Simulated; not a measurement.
# A hop: V_Si in Rb₂SiAs₂

A Si vacancy in Rb₂SiAs₂ (Ibam), in a supercell of 40 atoms with charge −4. A path for a Si atom between two relaxed sites was found by the nudged elastic band method with three images, the highest of which climbs to the saddle (PBEsol). Points are images; the line only guides the eye.

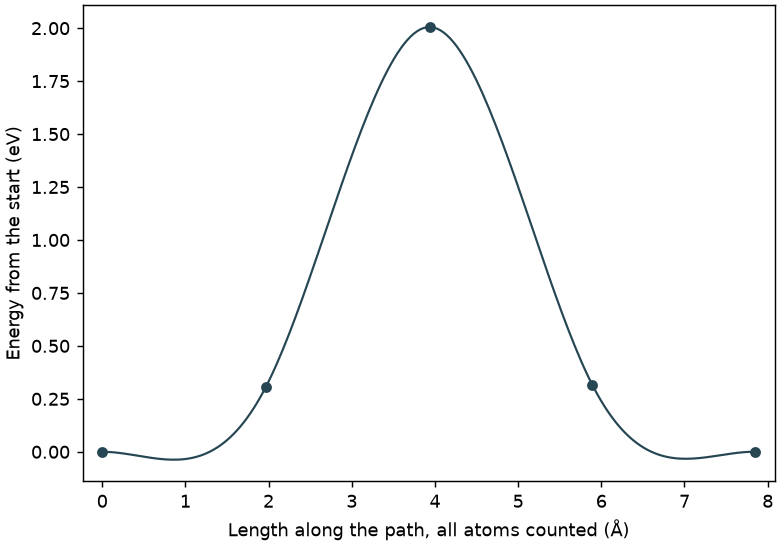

The barrier is 2.01 eV, the same both ways to within 0.01 eV. At the highest image the moving Si atom is 2.26 Å from its nearest neighbour, an As atom, against 2.36 Å at the start. With an assumed attempt frequency of 10¹³ per second, that means practically no hops at 300 K. No image-charge correction is applied; it largely cancels along a path at fixed charge. The host's structure is taken as given; whether Rb₂SiAs₂ has it at room conditions isn't tested.

Values given without a source come from calculations.

The run (nudged elastic band, PBEsol, Rb16Si7As16, 39 atoms, charge -4, k-mesh 1×1×1, cutoff 420 eV) took 6 min on 4 threads of Intel Xeon Platinum 8375C at 2.90GHz (Ice Lake), shared host.
